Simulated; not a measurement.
**Run report: LuNiBC, single-point calculation**

The run: single-point calculation of LuNiBC (8 atoms in the cell). Method and program: DFT PBEsol, scalar-relativistic, plane waves, PAW, spin-polarised.

The structure derives from a Materials Project entry. Figures and captions count atoms from 1; the log counts them from 0 in places.

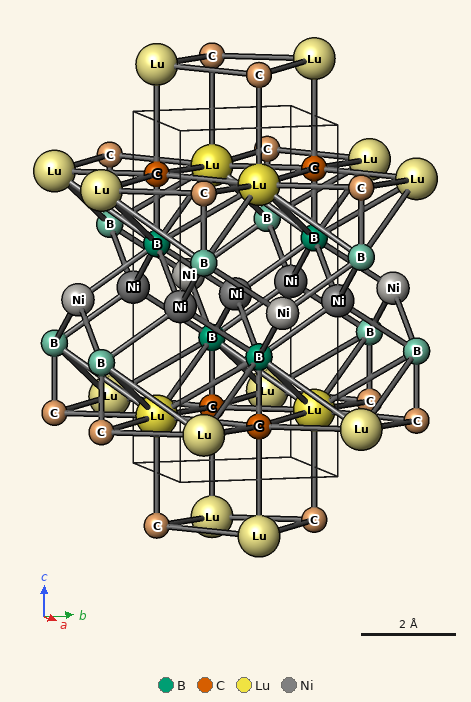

*The structure as given in the input (ball-and-stick view of the cell of the calculation, seen slightly off an axis; neighbours outside the cell are drawn fainter). An atom can appear more than once, as a periodic image.*

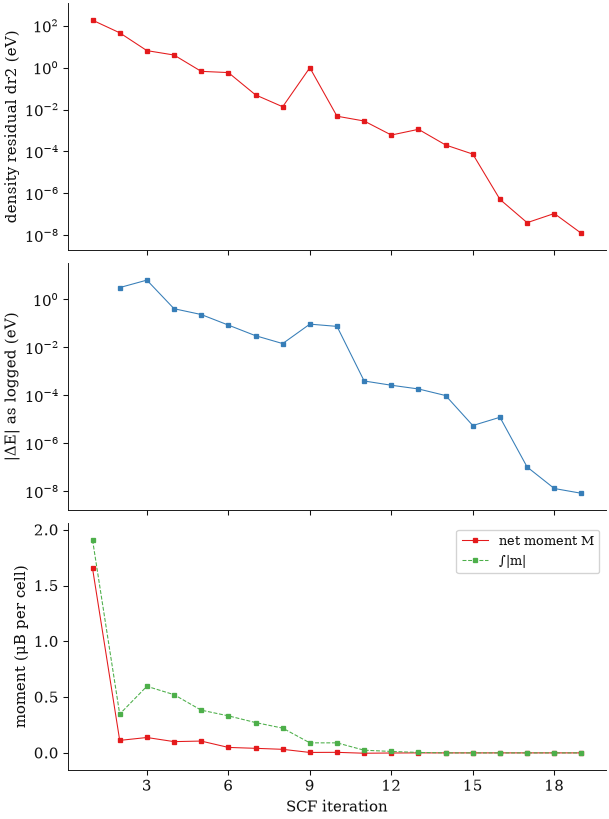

*Convergence of the self-consistent field: density residual dr2, size of the energy change and magnetic moment against the SCF iteration.*

The residual falls unevenly and jumps up by a factor of two or more 2 times on the way down. The net moment goes from 1.7 to 0.0 μB per cell, and ∫|m| falls to zero.

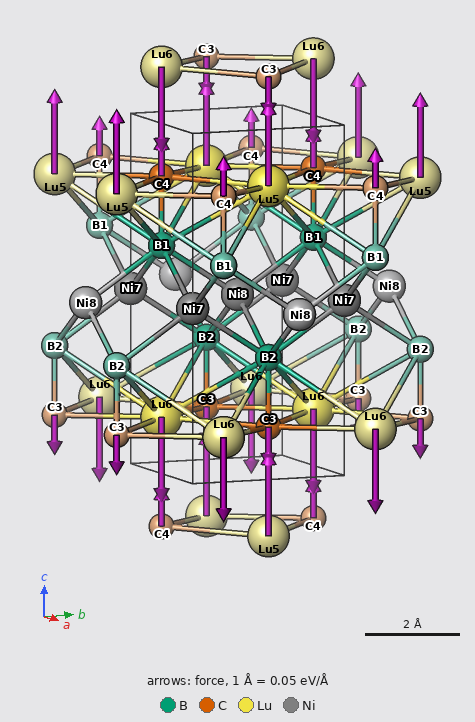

*Forces on the atoms as pink arrows (ball-and-stick view of the cell of the calculation, seen slightly off an axis; neighbours outside the cell are drawn fainter; atoms are numbered from 1 in the order of the input).*

The largest act on Lu5, Lu6 (0.09 eV/Å); C3, C4 (0.04 eV/Å). The geometry is not a stationary point of this energy.

The input and output of the run follow.

Input file
```yaml
crystal:
  lattice:
    - [3.51108552, 0.0, 0.0]
    - [0.0, 3.51108552, 0.0]
    - [0.0, 0.0, 7.56613431]
  atoms:
    - { symbol: B, position: [0.5, 0.0, 0.651335] }
    - { symbol: B, position: [0.0, 0.5, 0.348665] }
    - { symbol: C, position: [0.0, 0.5, 0.150665] }
    - { symbol: C, position: [0.5, 0.0, 0.849335] }
    - { symbol: Lu, position: [0.0, 0.5, 0.838586] }
    - { symbol: Lu, position: [0.5, 0.0, 0.161414] }
    - { symbol: Ni, position: [0.0, 0.0, 0.5], spin: 0.8 }
    - { symbol: Ni, position: [0.5, 0.5, 0.5], spin: 0.8 }
basis:
  ecutwfc: 420
kpoints:
  mp_grid: { grid: [6, 6, 4] }
hamiltonian:
  xc: pbesol
scf:
  occupations: { method: gaussian, width: 0.1 }
  lower_state_search: "off"
output:
  forces: true
  stress: true
  eigenvalues: true
  populations: true
magnetization:
  spin_polarized: true
```

Command:
```bash
dft run input.yaml --threads 8 --pin off --max-ram 14336MiB --backend cpu --events-out ev --progress --plain --runs-dir out
```

Log
```
Lu: projections on atomic orbitals take those of the free atom [Kr 4d10] 4f14 5s2 5p6 5d1 6s2, of charge +0.00 (hamiltonian.pseudopotentials.projection_atoms); the dataset's partial waves leave at most 5.1e-5 of an orbital's norm unspanned inside its sphere
Engine: dft, x86_64-unknown-linux-gnu
Pseudopotentials: kind: paw
Pseudopotential: B, paw, valence charge 3, recommended cutoff 420 eV (normal), B.paw
Pseudopotential: C, paw, valence charge 4, recommended cutoff 420 eV (normal), C.paw
Pseudopotential: Lu, paw, valence charge 25, recommended cutoff 420 eV (normal), Lu.paw
Pseudopotential: Ni, paw, valence charge 18, recommended cutoff 420 eV (normal), Ni.paw
Functional definition: PBEsol
  exchange = pbesol_x
  correlation = pbesol_c
Crystal: 8 atoms, lattice volume = 93.273 Å³
Basis set: ecut = 420 eV, 1813 PW (Γ), exchange–correlation on 48×48×108 points (8 copies of the dense FFT grid, shifted against one another)
Bands: 61, of which v1, the nominal top of the filled ones, is band 50 counted from 1 (49 counted from 0)
Symmetry: 16 space group operations
Space group: P4/nmm (ITA 129), of the structure as read, at distance tolerance 4.5e-5 Å
Magnetic group: BNS 129.411 (UNI 1071), of the structure as read, at distance tolerance 4.5e-5 Å
k-points: 30 of 144
Non-local potential: B, projectors of the file, l = 0: 2, l = 1: 2, l = 2: 1
Non-local potential: C, projectors of the file, l = 0: 2, l = 1: 2, l = 2: 1
Non-local potential: Lu, projectors of the file, l = 0: 3, l = 1: 2, l = 2: 2, l = 3: 3
Non-local potential: Ni, projectors of the file, l = 0: 3, l = 1: 2, l = 2: 3, l = 3: 1
PAW form: soft (Blöchl's): semilocal exchange-correlation on the pseudo side does not see the compensation charge
PAW frozen core: B, regenerated for the run's functional, and the local potential with it (the file was generated under x = pbe(κ = 0.804, μ = 0.2195149727645171), c = pbe(β = 0.06672455060314922))
PAW frozen core: C, regenerated for the run's functional, and the local potential with it (the file was generated under x = pbe(κ = 0.804, μ = 0.2195149727645171), c = pbe(β = 0.06672455060314922))
PAW frozen core: Lu, regenerated for the run's functional, and the local potential with it (the file was generated under x = pbe(κ = 0.804, μ = 0.2195149727645171), c = pbe(β = 0.06672455060314922))
PAW frozen core: Ni, regenerated for the run's functional, and the local potential with it (the file was generated under x = pbe(κ = 0.804, μ = 0.2195149727645171), c = pbe(β = 0.06672455060314922))
PAW one-centre angular grid: B, 110 points (default); XC on 64 Gauss nodes
PAW one-centre angular grid: C, 110 points (default); XC on 64 Gauss nodes
PAW one-centre angular grid: Lu, 590 points (default); XC on 64 Gauss nodes
PAW one-centre angular grid: Ni, 590 points (default); XC on 64 Gauss nodes
Initial density: superposition of atomic densities (chi_scale 0.1, normalization cell, long waves kept (reshape's long-wave potential 0.47 eV rms))
Starting moments: Σ|m| = 1.6 μB on 2 of 8 sites
Initial wavefunctions: pseudopotential atomic-orbital guess
Functional: x = pbesol(κ = 0.804, μ = 0.12345679012345678), c = pbesol(β = 0.046)
SCF iter   1: F=—  HF=-41646.526322 eV  |F-HF|=—  |Δ(HF+E_count)|=         —  Δρ=2.03e-1 (↑1.81e-1 ↓2.03e-1)  dr2=1.83e2  dr2_m=1.43e-1  M=1.653 μB ∫|m|=1.908 μB  β_m=1.00  ethr=3.10e-3  ⟨swp⟩=6.1  Hψ=16094  notcnv=0  defer=8
preconditioner: auto → Kerker (q_TF=auto, 2.760 Å⁻¹)  [metal: Δε(μ)=0.027 eV  Ē_g=12.013 eV  σ=0.100 eV  W_gap=0.15  n_scr=38 (ndim 8)  ℏωp=34.4 eV  f_vac=0.000  D(μ)=5.93/eV (n_scr^D=56)]
spin=Collinear: Kerker preconditioning applied to the charge; magnetization (m = ρ↑ − ρ↓) channel mixes plain (no charge-response kernel on spin).
SCF iter   2: F=—  HF=-41643.393280 eV  |F-HF|=—  |Δ(HF+E_count)|=    3.13e0  Δρ=1.99e-1 (↑9.50e-2 ↓1.99e-1)  dr2=4.58e1  dr2_m=2.64e0  M=0.112 μB ∫|m|=0.348 μB  β_m=0.30  ethr=3.10e-3  ⟨swp⟩=5.0  Hψ=11845  notcnv=0  defer=262
SCF iter   3: F=—  HF=-41636.980501 eV  |F-HF|=—  |Δ(HF+E_count)|=    6.41e0  Δρ=4.74e-2 (↑3.28e-2 ↓4.74e-2)  dr2=6.48e0  dr2_m=9.08e-1  M=0.138 μB ∫|m|=0.597 μB  β_m=0.30  ethr=3.10e-3  ⟨swp⟩=4.8  Hψ=10459  notcnv=0  defer=340
SCF iter   4: F=—  HF=-41636.568783 eV  |F-HF|=—  |Δ(HF+E_count)|=   4.12e-1  Δρ=4.95e-2 (↑4.95e-2 ↓1.13e-2)  dr2=3.99e0  dr2_m=5.47e-1  M=0.101 μB ∫|m|=0.522 μB  β_m=0.30  ethr=3.10e-3  ⟨swp⟩=3.7  Hψ=7915  notcnv=0  defer=312
SCF iter   5: F=—  HF=-41636.332304 eV  |F-HF|=—  |Δ(HF+E_count)|=   2.36e-1  Δρ=3.31e-2 (↑1.32e-2 ↓3.31e-2)  dr2=6.64e-1  dr2_m=3.60e-1  M=0.106 μB ∫|m|=0.383 μB  β_m=0.30  ethr=3.10e-3  ⟨swp⟩=3.5  Hψ=5264  notcnv=0  defer=313
SCF iter   6: F=—  HF=-41636.246844 eV  |F-HF|=—  |Δ(HF+E_count)|=   8.55e-2  Δρ=2.59e-2 (↑2.59e-2 ↓8.98e-3)  dr2=5.81e-1  dr2_m=2.36e-1  M=0.049 μB ∫|m|=0.332 μB  β_m=0.30  ethr=6.64e-4  ⟨swp⟩=3.2  Hψ=7488  notcnv=0  defer=318
SCF iter   7: F=—  HF=-41636.215954 eV  |F-HF|=—  |Δ(HF+E_count)|=   3.09e-2  Δρ=1.65e-2 (↑1.65e-2 ↓1.04e-2)  dr2=5.02e-2  dr2_m=1.47e-1  M=0.041 μB ∫|m|=0.272 μB  β_m=0.30  ethr=5.81e-4  ⟨swp⟩=2.9  Hψ=4648  notcnv=0  defer=318
Mixer restart at iter 7: flushing history
spin-set hold released at iteration 7 (site moments contracting): the magnetisation degrees of freedom join the quasi-Newton model from the next iteration; the mixer history was flushed
SCF iter   8: F=—  HF=-41636.230484 eV  |F-HF|=—  |Δ(HF+E_count)|=   1.45e-2  Δρ=1.10e-2 (↑1.10e-2 ↓1.04e-2)  dr2=1.36e-2  dr2_m=9.41e-2  M=0.032 μB ∫|m|=0.222 μB  β_m=0.65  ethr=5.02e-5  ⟨swp⟩=2.1  Hψ=6604  notcnv=0  defer=316
SCF iter   9: F=—  HF=-41636.324306 eV  |F-HF|=—  |Δ(HF+E_count)|=   9.38e-2  Δρ=2.03e-2 (↑2.03e-2 ↓1.45e-2)  dr2=9.91e-1  dr2_m=7.20e-3  M=0.004 μB ∫|m|=0.090 μB  β_m=0.31  ethr=1.36e-5  ⟨swp⟩=3.0  Hψ=9242  notcnv=0  defer=316  recentre
SCF iter  10: F=—  HF=-41636.248777 eV  |F-HF|=—  |Δ(HF+E_count)|=   7.55e-2  Δρ=3.61e-3 (↑3.61e-3 ↓3.24e-3)  dr2=4.82e-3  dr2_m=9.82e-3  M=0.005 μB ∫|m|=0.090 μB  β_m=0.43  ethr=1.36e-5  ⟨swp⟩=3.0  Hψ=10281  notcnv=0  defer=318
SCF iter  11: F=—  HF=-41636.249177 eV  |F-HF|=—  |Δ(HF+E_count)|=   4.00e-4  Δρ=6.61e-4 (↑6.61e-4 ↓5.09e-4)  dr2=2.84e-3  dr2_m=1.23e-4  M=-0.003 μB ∫|m|=0.024 μB  β_m=0.44  ethr=4.82e-6  ⟨swp⟩=2.1  Hψ=5698  notcnv=0  defer=318
SCF iter  12: F=—  HF=-41636.249443 eV  |F-HF|=—  |Δ(HF+E_count)|=   2.66e-4  Δρ=6.67e-4 (↑2.78e-4 ↓6.67e-4)  dr2=6.09e-4  dr2_m=5.03e-5  M=-0.001 μB ∫|m|=0.013 μB  β_m=0.72  ethr=2.84e-6  ⟨swp⟩=2.5  Hψ=5767  notcnv=0  defer=318
SCF iter  13: F=—  HF=-41636.249628 eV  |F-HF|=—  |Δ(HF+E_count)|=   1.86e-4  Δρ=7.33e-4 (↑5.79e-4 ↓7.33e-4)  dr2=1.14e-3  dr2_m=5.67e-6  M=-0.000 μB ∫|m|=0.004 μB  β_m=0.86  ethr=6.09e-7  ⟨swp⟩=2.3  Hψ=6153  notcnv=0  defer=318
SCF iter  14: F=—  HF=-41636.249530 eV  |F-HF|=—  |Δ(HF+E_count)|=   9.89e-5  Δρ=2.29e-4 (↑2.29e-4 ↓2.23e-4)  dr2=2.04e-4  dr2_m=3.71e-8  M=-0.000 μB ∫|m|=0.000 μB  β_m=0.77  ethr=6.09e-7  ⟨swp⟩=2.1  Hψ=5308  notcnv=0  defer=318
SCF iter  15: F=—  HF=-41636.249524 eV  |F-HF|=—  |Δ(HF+E_count)|=   5.56e-6  Δρ=1.40e-4 (↑1.28e-4 ↓1.40e-4)  dr2=7.50e-5  dr2_m=3.45e-8  M=-0.000 μB ∫|m|=0.000 μB  β_m=0.77  ethr=2.04e-7  ⟨swp⟩=1.4  Hψ=3482  notcnv=0  defer=318
SCF iter  16: F=—  HF=-41636.249512 eV  |F-HF|=—  |Δ(HF+E_count)|=   1.23e-5  Δρ=1.25e-5 (↑5.81e-6 ↓1.25e-5)  dr2=5.19e-7  dr2_m=1.62e-8  M=0.000 μB ∫|m|=0.000 μB  β_m=0.75  ethr=7.50e-8  ⟨swp⟩=2.1  Hψ=5820  notcnv=0  defer=318
iter 17 did not close the SCF: its close was put off for a magnetic moment that had not settled (scf_convergence_deferred on its scf_iter line)
SCF iter  17: F=-41636.249512 eV  HF=-41636.249512 eV  |F-HF|=3.52e-8  |Δ(HF+E_count)|=   1.04e-7  Δρ=4.23e-6 (↑2.82e-6 ↓4.23e-6)  dr2=4.02e-8  dr2_m=6.42e-9  M=0.000 μB ∫|m|=0.000 μB  β_m=0.88  ethr=1.00e-10  ⟨swp⟩=14.2  Hψ=27662  notcnv=0
SCF iter  18: F=—  HF=-41636.249512 eV  |F-HF|=—  |Δ(HF+E_count)|=   1.32e-8  Δρ=6.09e-6 (↑5.28e-6 ↓6.09e-6)  dr2=1.10e-7  dr2_m=2.28e-10  M=0.000 μB ∫|m|=0.000 μB  β_m=0.86  ethr=4.02e-11  ⟨swp⟩=2.3  Hψ=6669  notcnv=0
SCF iter  19: F=-41636.249512 eV  HF=-41636.249512 eV  |F-HF|=1.20e-8  |Δ(HF+E_count)|=   8.32e-9  Δρ=2.06e-6 (↑1.91e-6 ↓2.06e-6)  dr2=1.24e-8  dr2_m=1.00e-11  M=0.000 μB ∫|m|=0.000 μB  ethr=4.02e-11  ⟨swp⟩=3.5  Hψ=14439  notcnv=0
WARN: the starting moments were not kept: the SCF closed with an absolute magnetisation of 5.8e-6 μB, where they sum to 1.6 μB in size (2 sites). That is at most 0.1 of that sum. Measured as dr2_m measures the in/out step, that magnetisation stands 9.8e-12 eV from none, at or under the dr2_threshold of 1.0e-7 eV: it is no larger than a step whose dr2_m would equal this threshold. The system may hold no moment; this SCF shows only that its start led to no more than that. To try another start: raise the starting moments (crystal.atoms[].spin, magnetization.per_species, magnetization.initial_magnetization, or on a non-collinear deck that types none of these the spinor_matrix: blocks that start its atoms; where the total moment is fixed, keep their sum and leave initial_magnetization as it is; typed ones take the place of any that the run laid by itself, positive ones on a crystal's lanthanoids without a Hubbard term where scf.initial_density.shell_occupations: [] is typed) or, if the notice of its spin-set hold's release reads "site moments contracting" or "site moments show no strong build", lengthen the hold (scf.mixing.spin_hold: { on: { confirm: 4 } }). Each may lead to a state that holds a moment. A second SCF, from the converged charge density, with the starting moments and any scf.initial_density.shell_occupations laid on it anew, would have followed, and was not run: the deck does not ask for one (magnetization.retry_lost_moments is false, the default). To let it run, set magnetization.retry_lost_moments: true and run the deck again, where that key's refused combinations let it; where memory then withholds it, that run's warning says so.
SCF 1 converged in 19 iterations: F = -41636.249512 eV  dr2 = 1.24e-8
  greatest PAW one-centre occupation: 1.001 electrons in one spin orbital (limit 2), on the Ni atom at site 7 (counted from 0), in its partial waves of l = 1
SCF converged after 19 iterations
Magnetization: 0.0000 μB (50.0000 up, 50.0000 down)
Absolute magnetization: 0.0000 μB (∫|ρ↑−ρ↓|, with the PAW one-centre terms)
Spin contamination: 0.0000 ħ² per cell (⟨S²⟩ above its minimum at these occupations)
Per-site moments (μB) at R_I (Å): [(3.8062194364421734e-8, 0.6179640197692502), (3.8062194348089714e-8, 0.61796401976925), (3.10567016499653e-7, 0.61796401976925), (3.1056701651545283e-7, 0.6179640197692502), (2.2753388086483662e-8, 0.9740080470988268), (2.2753387902592885e-8, 0.9740080470988272), (-1.044958483136553e-6, 0.8645790722222056), (-1.0449584832800204e-6, 0.8645790722222056)]
Free energy (F): -41636.249512 eV
Harris-Foulkes:  -41636.249512 eV  (|F-HF|=1.20e-8)
Internal energy: -41636.241045 eV  (E = F + TS)
E sigma→0 (E₀):  -41636.245278 eV
Entropy (-TS):   -0.008467 eV (-1.058 meV/atom)
Fermi energy:    15.563656 eV
--- Per-component energies (eV) ---
  E_band       = -423.608290
  E_kinetic    = 1683.046639
  E_local      = -21108.802744  (includes V_loc(G=0)·N_el)
  E_nonlocal   = 2506.326756
  E_hartree    = 8896.150970
  E_xc         = -765.741586
  E_vxc        = -934.438036  (∫ρ·V_xc dr)
  E_paw        = -18038.346739  (= ΣΔE_a)
  E_vpaw       = -362.056491  (= ΣTr[D̂ρ^β])
  E_aug_tail   = 0.001010  (compensation charges beyond the density's cutoff)
  E_ewald      = -14811.725886
  E_core_change = 2.850536  (= ΣΔE_core)
  E_smearing   = -0.008467  (= −TS)
  E_closure    = 0.000000  (closes the sum)
  Σ components = -41636.249512   (vs F -41636.249512, Δ=0.00e0)
--- Forces (eV/Å), atoms counted from 1 ---
  atom   1  B      0.00000000     0.00000000     0.01780549
  atom   2  B     -0.00000000     0.00000000    -0.01780549
  atom   3  C      0.00000000     0.00000000    -0.04419823
  atom   4  C      0.00000000     0.00000000     0.04419823
  atom   5  Lu     0.00000000     0.00000000     0.09259702
  atom   6  Lu     0.00000000     0.00000000    -0.09259702
  atom   7  Ni     0.00000000     0.00000000     0.00000000
  atom   8  Ni     0.00000000     0.00000000    -0.00000000
  max |Σ_I F_I| component: 0.00e0 eV/Å
--- Stress (GPa, compression-positive) ---
       -8.104987       0.000000       0.000000
        0.000000      -8.104987       0.000000
        0.000000       0.000000      -6.949909
  P = ⅓ Tr σ = -7.7200 GPa (-77.200 kbar)
--- Band table (eV; the first three rows and the last of 60) ---
  k-point 0 ↑: bands = ["-87.6609", "-87.6368", "-48.2885", "-48.2885", "-48.1777", "-48.1777", "-48.1302", "-48.1060", "-39.5900", "-39.5706", "-10.5078", "-10.2670", "-10.2670", "-10.2611", "-10.1682", "-10.1682", "2.8997", "3.7057", "6.7746", "9.4733", "10.8403", "11.0500", "11.3215", "11.3215", "11.4502", "11.4502", "11.5282", "11.5393", "11.5393", "11.5776", "11.5846", "11.5934", "11.5934", "11.6261", "11.6428", "11.8466", "11.8466", "11.9084", "12.0109", "13.1432", "13.1432", "13.3153", "13.6191", "14.5297", "14.6467", "14.6467", "15.1615", "15.5471", "15.5471", "15.8925", "15.9189", "16.1484", "16.1484", "16.7742", "20.1077", "20.2351", "20.8173", "20.8748", "20.8748", "21.1187", "21.3780"]
  k-point 1 ↑: bands = ["-87.6609", "-87.6368", "-48.2885", "-48.2885", "-48.1777", "-48.1777", "-48.1302", "-48.1060", "-39.5900", "-39.5706", "-10.5059", "-10.2671", "-10.2671", "-10.2631", "-10.1682", "-10.1682", "3.0031", "3.5842", "6.7562", "9.3404", "10.9911", "11.1121", "11.3251", "11.3251", "11.4329", "11.4329", "11.5325", "11.5606", "11.5606", "11.5782", "11.5813", "11.5999", "11.5999", "11.6188", "11.6215", "11.8472", "11.8472", "12.0118", "12.0920", "13.1293", "13.1293", "13.4894", "13.6652", "14.5296", "14.6141", "14.6141", "15.1615", "15.2205", "15.2205", "15.3230", "15.6650", "16.8420", "16.8420", "17.0201", "19.5920", "19.5920", "20.1105", "20.2236", "20.8849", "21.1329", "21.5029"]
  k-point 2 ↑: bands = ["-87.6609", "-87.6368", "-48.2885", "-48.2885", "-48.1777", "-48.1777", "-48.1302", "-48.1060", "-39.5899", "-39.5707", "-10.5041", "-10.2672", "-10.2672", "-10.2652", "-10.1681", "-10.1681", "3.2028", "3.3662", "6.7399", "9.2300", "11.1110", "11.1609", "11.3291", "11.3291", "11.4197", "11.4197", "11.5382", "11.5704", "11.5727", "11.5727", "11.5862", "11.6054", "11.6117", "11.6117", "11.6158", "11.8479", "11.8479", "12.0128", "12.2784", "13.1139", "13.1139", "13.7160", "14.1876", "14.2572", "14.5295", "14.5796", "14.5796", "15.0613", "15.0613", "15.1615", "15.4712", "17.2019", "17.7963", "17.7963", "18.4144", "18.4144", "20.1114", "20.2124", "21.0140", "21.1468", "21.2827"]
  k-point 29 ↓: bands = ["-87.6488", "-87.6488", "-48.3022", "-48.3022", "-48.1672", "-48.1672", "-48.1179", "-48.1179", "-39.5629", "-39.5629", "-10.5266", "-10.5266", "-10.3748", "-10.3748", "-10.3247", "-10.3247", "4.1750", "4.1750", "9.7168", "9.7168", "10.0324", "10.0324", "11.5051", "11.5051", "11.5117", "11.5117", "11.5662", "11.5662", "11.6043", "11.6043", "11.6058", "11.6058", "11.6107", "11.6107", "11.6150", "11.6150", "12.0332", "12.0332", "12.4619", "12.4619", "12.7004", "12.7004", "13.4081", "13.4081", "13.5837", "13.5837", "14.2047", "14.2047", "14.3804", "14.3804", "15.0148", "15.0148", "17.0818", "17.0818", "20.6186", "20.6186", "22.0605", "22.0605", "22.2675", "22.2675", "22.4514"]
--- Löwdin populations: 8 sites ---
  site symbol       q [e]    m [muB]
     0      B      3.5723     0.0000
     1      B      3.5723     0.0000
     2      C      4.4992     0.0000
     3      C      4.4992     0.0000
     4     Lu     24.4044     0.0000
     5     Lu     24.4044     0.0000
     6     Ni     17.3586    -0.0000
     7     Ni     17.3586    -0.0000
  spilling = 0.003310 (of n_electrons = 100.000000)
```

Key numbers

| quantity | value |
| --- | --- |
| outcome | converged |
| space group (tolerance 0.01 Å) | P4/nmm (129) |
| electrons treated | 100 |
| free energy | −41636.2495 eV |
| Fermi energy | 15.564 eV |
| gap on the k-point mesh | none (metallic) |
| net moment of the cell | 0.00 μB |
| integrated absolute moment | 0.00 μB |
| pressure | −7.72 GPa |
| largest force (length of the vector) | 0.093 eV/Å |
| hardware | 8 threads of AMD EPYC (Zen 3), 32 GiB of memory available, shared host |
| wall time | 7.6 s (CPU time 51 s) |
| peak memory | 0.8 GiB |

Notes

The electronic state found may not be the lowest one. The program warns: some starting moments were not kept. The cell is under a tension of 7.7 GPa at this level, so it is not at its equilibrium volume.
